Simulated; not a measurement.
# How λ of CaIrSi₃ changes with the meshes

CaIrSi₃ in the tetragonal space group I4mm, with a = 4.171 Å and c = 9.833 Å. Computed with PBEsol. λ is the coupling constant of electrons and phonons, and the mesh of the coupling is the one on which the scattering of electrons was summed.

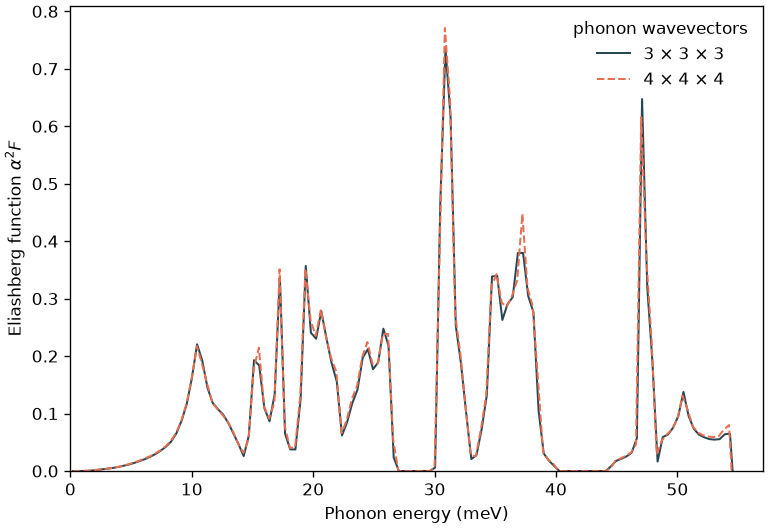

| phonon wavevectors | k-points | mesh of the coupling | λ | mean resistivity at 300 K (μΩ cm) |
| --- | --- | --- | --- | --- |
| 3 × 3 × 3 | 9 × 9 × 9 | 16 × 16 × 16 | 0.540 | 29.9 |
| 4 × 4 × 4 | 12 × 12 × 12 | 20 × 20 × 20 | 0.554 | 29.7 |

From the coarser to the finer set of meshes λ goes from 0.540 to 0.554, a change of 2.7 %. The meshes of electrons and phonons grow together, so the change belongs to both. Halving the mesh of the coupling within the last run changes λ by 2 %, so it is settled no better than that. How far the last value still is from that of endlessly fine meshes can't be read off these runs.

Spin–orbit coupling is left out; with Ir in the crystal it can change these values noticeably.

Measured cost of the runs behind these results (DFPT phonons and electron-phonon coupling, PBEsol, CaSi3Ir, 5 atoms, cutoff 420 eV), all on 1 × NVIDIA GB200 with 16 threads of Arm Neoverse V2, shared host:

| k-mesh | q-mesh | dense mesh | wall time |
| --- | --- | --- | --- |
| 9×9×9 | 3×3×3 | 16×16×16 | 75 s |
| 12×12×12 | 4×4×4 | 20×20×20 | 3.7 min |
